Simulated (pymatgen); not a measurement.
# Two forms of Bi₂SiO₅ told apart by their powder lines

Bi₂SiO₅ is shown here in two structures: orthorhombic Cmc2₁ with a = 15.182 Å, b = 5.481 Å and c = 5.326 Å, and orthorhombic Pnma with a = 10.876 Å, b = 3.900 Å and c = 11.110 Å; both cells were computed by DFT. Both are simulations from the crystal structure: Mo Kα radiation (0.7107 Å), from 1° to 18°, kinematic theory, B factors of 1.1 to 2.0 Å². Lines under 2 % of the strongest are left out.

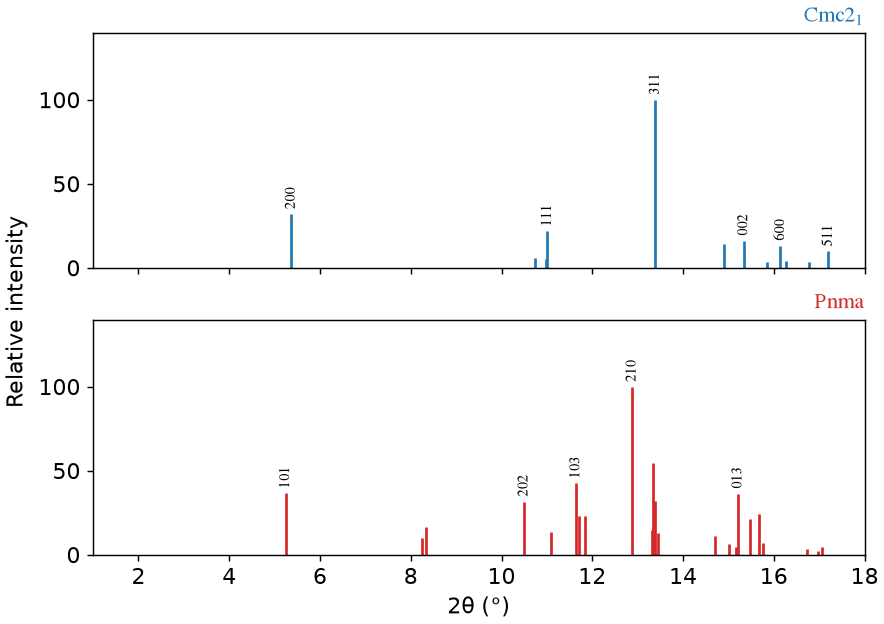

A line at 11.64° (43 %) points to Pnma: Cmc2₁ has none within 0.6° of it. The Cmc2₁ form takes 13.9 Å³ an atom, the Pnma form 14.7 Å³. The simulation doesn't tell which of the two is stable.

Measured cost of the runs behind these results (pymatgen, X-ray powder pattern, SiBi2O5): 2 runs, 1.3 s each, on 1 thread of Arm Neoverse V2, shared host.
